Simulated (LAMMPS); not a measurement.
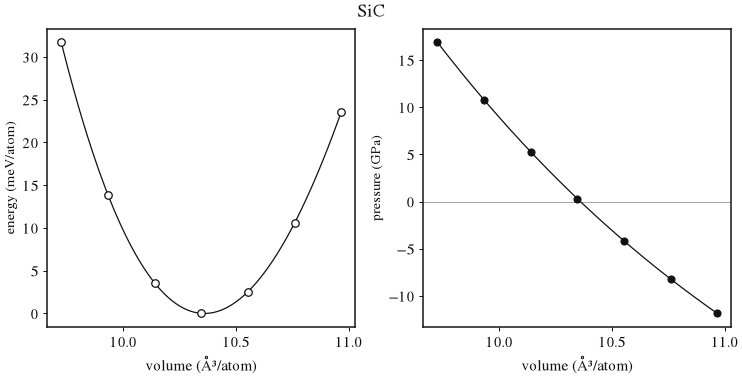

The figure shows the energy and pressure against volume for SiC, space group F-43m (No. 216).

Cell as given: a = 3.082 Å, b = 3.082 Å, c = 3.082 Å, α = 60.00°, β = 60.00°, γ = 60.00°; 2 atoms.

How it was computed, with LAMMPS 22 Jul 2025 update 4: interatomic potential or force field; energies at scaled volumes of the given cell, shape and fractions fixed unless a setting frees them, counted from the fit's minimum, third-order Birch-Murnaghan fit.

```
   setting      value
    method  Gao-Weber
potentials     SiC.gw
```

How stiff is the solid, and where is its volume at rest?

A third-order Birch–Murnaghan fit gives V0 = 10.36 Å³/atom, B0 = 234 GPa and B′ = 4.1.

How does the pressure vary with volume?

It falls from 16.90 GPa at volume 9.73 Å³/atom to −11.85 GPa at 10.97 Å³/atom, and changes sign near 10.36 Å³/atom.

Timing: a run of the LAMMPS calculation behind this needed 0.1 s of wall time on one thread of Arm Neoverse V1. Launch command: `lmp -in in.lammps -log none -nocite`. The host was shared with other jobs, which can slow a run.
